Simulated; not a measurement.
# Phonon dispersion of CsH

CsH (space group Fm3̄m, No. 225); a = 6.252 Å. The plot shows phonons computed with PBEsol by linear response on a 3 × 3 × 3 mesh of wavevectors (a plane-wave cutoff of 420 eV and 9 × 9 × 9 k-points), at the computed lattice constants. The density of states beside it is slightly smoothed.

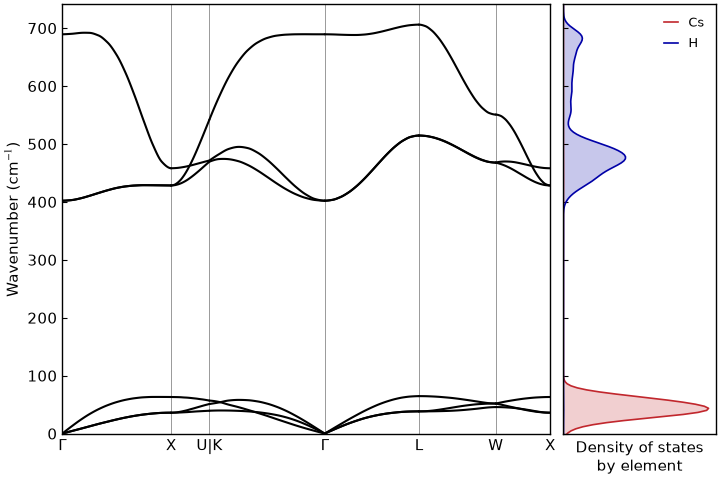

The primitive cell holds two atoms, which makes six branches: three acoustic ones and three optical ones. Between 64.7 and 402 cm⁻¹ there are no modes; this gap parts the acoustic from the optical branches. Cs has most of the kinetic energy under the gap (nearly 100 %), H over it (nearly 100 %). The density of states peaks near 44.0 cm⁻¹; half of all modes lie below 65.0 cm⁻¹. The LO–TO splitting is included. It puts the highest mode at Γ, approached from X, at 689 cm⁻¹; without it all modes there would lie at 402 cm⁻¹ or below.

The run (DFPT phonons, PBEsol, CsH, 2 atoms, k-mesh 9×9×9, cutoff 420 eV, q-mesh 3×3×3) took 29 s on 2 threads of AMD EPYC 9R45 (Zen 5), shared host.
